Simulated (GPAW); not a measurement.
**BiOBr (P4/nmm): changed settings of a GW run in GPAW**

What do changed inputs do to GW on BiOBr (P4/nmm)?

Method: LDA and many-body steps on it, plane waves, in GPAW 26.7.0.

The database entry behind the starting cell differs from later determinations by our own check (0.1 to 0.3 % short, probably kX units), so it need not match the best structure at ambient conditions.

**1. The structure**

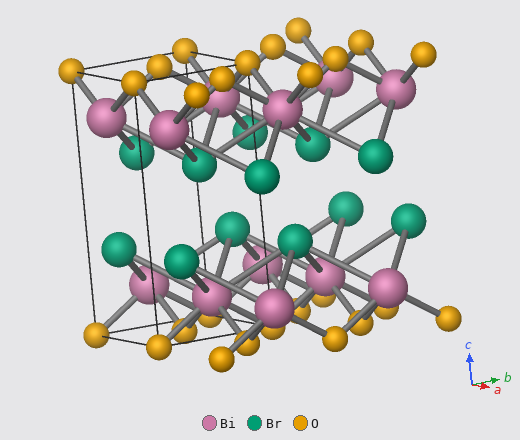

The starting structure, seen from a free direction (bismuth pink, bromine teal, oxygen orange). 2×2×1 cells are drawn. Some periodic images of atoms are drawn too.

As a file:

```xyz
6
Lattice="3.9160 0.0000 0.0000 0.0000 3.9160 0.0000 0.0000 0.0000 8.0770" Properties=species:S:1:pos:R:3 pbc="T T T"
Bi    0.0000    1.9580    1.2439
Bi    1.9580    0.0000    6.8331
Br    0.0000    1.9580    5.2743
Br    1.9580    0.0000    2.8027
O     0.0000    0.0000    0.0000
O     1.9580    1.9580    0.0000
```

The cell and positions come from the Crystallography Open Database and are kept as given unless a step says otherwise. Spin-orbit coupling is left out unless a step names it.

**2. Base**

This step: GPAW 26.7.0; G0W0 on LDA, plane waves, PAW.

G0W0 replaces the xc potential by the self-energy, built once from these orbitals. Only a window of levels is corrected, while the sums run over the empty bands that the input names.

The input, run.py:

```python
import json
import numpy as np
from gpaw.mpi import world
from gpaw.response.g0w0 import G0W0

gw = G0W0('full.gpw',
    filename='gw',
    kpts=[0, 1, 7],
    bands=(26, 30),
    ecut=60,
    nbands=130,
    integrate_gamma='WS',
    ppa=True)
gw.calculate()
res = {mode: {k: v for k, v in r.items() if k != 'sigma_eskwn'}
       for mode, r in gw.all_results.items()}

if world.rank == 0:
    with open('result.json', 'w') as f:
        json.dump(res, f, default=lambda x: x.tolist())
```

The run is started by

```console
$ mpirun -n 8 gpaw python run.py
```

Numbers of over 12 decimals in the logs are rounded to 6 here.

Log:

```text
Using integrator: PointIntegrator
FrequencyGridDescriptor(from 0.000+0.000j to 0.000+27.211j eV, 2 points)
Nonperiodic BCs:  [False False False]
Using integrator: PointIntegrator
FrequencyGridDescriptor(from 0.000+0.000j to 0.000+27.211j eV, 2 points)
Nonperiodic BCs:  [False False False]
  ___  _ _ _
 |   || | | |
 | | || | | |
 |__ ||_____|
 |___|

BZ k-points: Symmetries present (total): 8

  [... matrices ...]
32 k-points: 4 x 4 x 2 Monkhorst-Pack grid + [1/8,1/8,1/4]
12 k-points in the irreducible part of the Brillouin zone
       k-points in crystal coordinates                weights
   0:     0.00000000    0.00000000    0.00000000          1/32
   1:     0.00000000    0.00000000    0.50000000          1/32
   2:     0.25000000    0.00000000    0.00000000          4/32
   3:     0.25000000    0.00000000    0.50000000          4/32
   4:     0.25000000    0.25000000    0.00000000          4/32
   5:     0.25000000    0.25000000    0.50000000          4/32
   6:     0.50000000    0.00000000    0.00000000          2/32
   7:     0.50000000    0.00000000    0.50000000          2/32
   8:     0.50000000    0.25000000    0.00000000          4/32
   9:     0.50000000    0.25000000    0.50000000          4/32
          ...
  11:     0.50000000    0.50000000    0.50000000          1/32

Distributing spins, k-points and bands (1 x 3 x 4) over 8 processes
Number of blocks: 1

Quasi particle states:
k-points (IBZ indices): [0, 1, 7]
Band range: (26, 30)
  [... matrices ...]
Computational parameters:
Plane wave cut-off: 60 eV
Number of bands: 130
Coulomb cutoff: None
Broadening: 0.1 eV

fxc modes: GW
Kernel: RPA
Using Godby-Needs plasmon-pole approximation:
  Fitting energy: i*E0, E0 = 1.000 Hartree
Summing all q:

Calculating screened Coulomb potential
No Coulomb truncation
FrequencyGridDescriptor(from 0.000+0.000j to 0.000+27.211j eV, 2 points)
Removing empty qpoint cache files...

Calculating chi0 body with:
    Ground state adapter containing:
    Number of spins: 1
    Number of kpoints: 32
    Number of irreducible kpoints: 12
    Number of completely occupied states: 28
    Number of partially occupied states: 28
    Occupied states memory: 11.8125 M / cpu

    Linear response parametrization:
    q_c: [0.0, 0.0, 0.0]
    Number of frequency points: 2
    Planewave cutoff: 60.0
    Number of bands: 130
    Number of planewaves: 151
    Broadening (eta): 1e-06
    comm.size: 8
    kncomm.size: 8
    blockcomm.size: 1

    Memory estimate of potentially large arrays:
        chi0_wGG: 0.695831 M / cpu
Integrating chi0 body.

Symmetries of q_c:
    Direct symmetries (Uq -> q): 8
    Indirect symmetries (TUq -> q): 8
In total 16 allowed symmetries.

  [... matrices ...]
12 groups of equivalent kpoints. 62.5% reduction.

Integral kind: response function
Integrating chi0 head and wings.

Symmetries of q_c:
    Direct symmetries (Uq -> q): 8
    Indirect symmetries (TUq -> q): 8
In total 16 allowed symmetries.

  [... matrices ...]
12 groups of equivalent kpoints. 62.5% reduction.

Integral kind: response function wings

Calculating chi0 body with:
    Ground state adapter containing:
    Number of spins: 1
    Number of kpoints: 32
    Number of irreducible kpoints: 12
    Number of completely occupied states: 28
    Number of partially occupied states: 28
    Occupied states memory: 11.8125 M / cpu

    Linear response parametrization:
[... the further q-points ...]

Results:
f:      Occupation numbers
eps:     KS-eigenvalues [eV]
vxc:     KS vxc [eV]
exx:     Exact exchange [eV]
sigma:   Self-energies [eV]
dsigma:  Self-energy derivatives
Z:       Renormalization factors
qp:      QP-energies [eV]

k-point 0 (0): (0.000, 0.000, 0.000)                GW
band       f     eps     vxc     exx   sigma  dsigma       Z      qp
                                                                   GW
  26   1.000   3.649 -16.363 -19.580   2.925  -0.264   0.791   3.418
  27   1.000   3.728 -15.997 -18.603   2.439  -0.250   0.800   3.594
  28   0.000   6.666 -14.854 -10.534  -3.071  -0.210   0.827   7.699
  29   0.000   7.574 -15.120 -10.881  -2.858  -0.216   0.822   8.709

k-point 1 (1): (0.000, 0.000, 0.500)                GW
band       f     eps     vxc     exx   sigma  dsigma       Z      qp
                                                                   GW
  26   1.000   3.966 -16.762 -19.977   2.922  -0.261   0.793   3.734
  27   1.000   4.286 -16.988 -19.727   2.586  -0.250   0.800   4.163
[...]
k-point 2 (7): (0.500, 0.000, 0.500)                GW
band       f     eps     vxc     exx   sigma  dsigma       Z      qp
                                                                   GW
[...]
27   1.000   4.338 -18.227 -20.998   2.890  -0.262   0.792   4.432
  28   0.000   8.479 -15.437 -10.990  -3.020  -0.226   0.816   9.643
  29   0.000   8.479 -15.437 -10.989  -3.020  -0.226   0.816   9.643
```

The job ended after 64 s (8 MPI ranks of Intel Xeon Platinum 8488C (Sapphire Rapids), shared host; peak memory 3.7 GiB).

Numbers from this step:

* G0W0 gap on the points computed: 2.939 eV
* least direct G0W0 gap on the computed points: 3.208 eV
* Z at the valence top: 0.7924
* Z at the conduction bottom: 0.8274
* starting gap on the mesh: 2.139 eV
* k of the valence top: 0.5, 0, 0.5
* k of the conduction bottom: 0, 0, 0.5

The gap on the mesh goes from 2.14 eV to 2.94 eV, a correction of +0.80 eV.

**3. Point outside the list**

Edit run.py of step 2 so:

```diff
@@ -7,6 +7,6 @@
     filename='gw',
-    kpts=[0, 1, 7],
+    kpts=[17],
     bands=(26, 30),
-    ecut=60,
-    nbands=130,
+    ecut=80,
+    nbands=201,
     integrate_gamma='WS',
```

The run is started by

```console
$ mpirun -n 8 gpaw python run.py
```

Log:

```text
Using integrator: PointIntegrator
FrequencyGridDescriptor(from 0.000+0.000j to 0.000+27.211j eV, 2 points)
Nonperiodic BCs:  [False False False]
Using integrator: PointIntegrator
FrequencyGridDescriptor(from 0.000+0.000j to 0.000+27.211j eV, 2 points)
Nonperiodic BCs:  [False False False]
  ___  _ _ _
 |   || | | |
 | | || | | |
 |__ ||_____|
 |___|

--- the script ended with ---
IndexError: index 17 is out of bounds for axis 0 with size 12
```

Run time: 15 s. Hardware: 8 MPI ranks; peak memory 1.4 GiB.

The run stopped with an error after 15 s.

The program's words: IndexError: index 17 is out of bounds for axis 0 with size 12

The fault put into this input: point outside the list.

**4. Side by side**

Times are wall times on 8 MPI ranks of Intel Xeon Platinum 8488C (Sapphire Rapids), shared host, good to a factor of about two.

```
 run   mesh  bands  screening cutoff (eV)  DFT gap (eV)  gap on the mesh (eV)  direct (eV)  time
base  4×4×2    130                     60         2.139                 2.939        3.208  64 s
```

**5. Summary of results**

```yaml
base: 2.939 eV
known_limits: not at the basis limit; no spin-orbit coupling; coarse k mesh
```

What this shows: Bands and cutoff are finite, so the gap is not at the basis limit. The miss can reach some tenths of an eV and take either sign; the mesh is an error of its own. These stock PAW sets were not made for GW; the filled d or f shell of Br lies in the frozen core, which bears on start and correction. In the G0W0 run levels were corrected at 3 k points alone, so a gap called «on the mesh» is the least over those, and an edge elsewhere would be missed. A denser mesh or path gives a starting gap of 2.08 eV: the GW mesh misses a band edge, so its gaps are not the fundamental one. The 4×4×2 mesh is coarse for this cell, which bears on the long-range parts of exchange and screening. Where an edge is built on 6p states of lead, bismuth or thallium, scalar-relativistic gaps usually stand too wide, by a few tenths to over one eV. The many-body steps are scalar-relativistic: spin-orbit coupling is not in them.

[Paths, hosts, dates, memory and timing lines, banners, echoed tables and standing remarks are left out of the program output.]

[Logs are printed without paths, hosts, clocks, repeated set-up lines and the standing remarks that a program may print on its own settings, such as how far it seeks lower states.]

[Runs of the session that timed out or met a known fault of the program may be left out.]

[Hosts, paths, dates, database ids (printed as entryN), source tags and the programs' standing remarks are cut or masked in the printed files.]
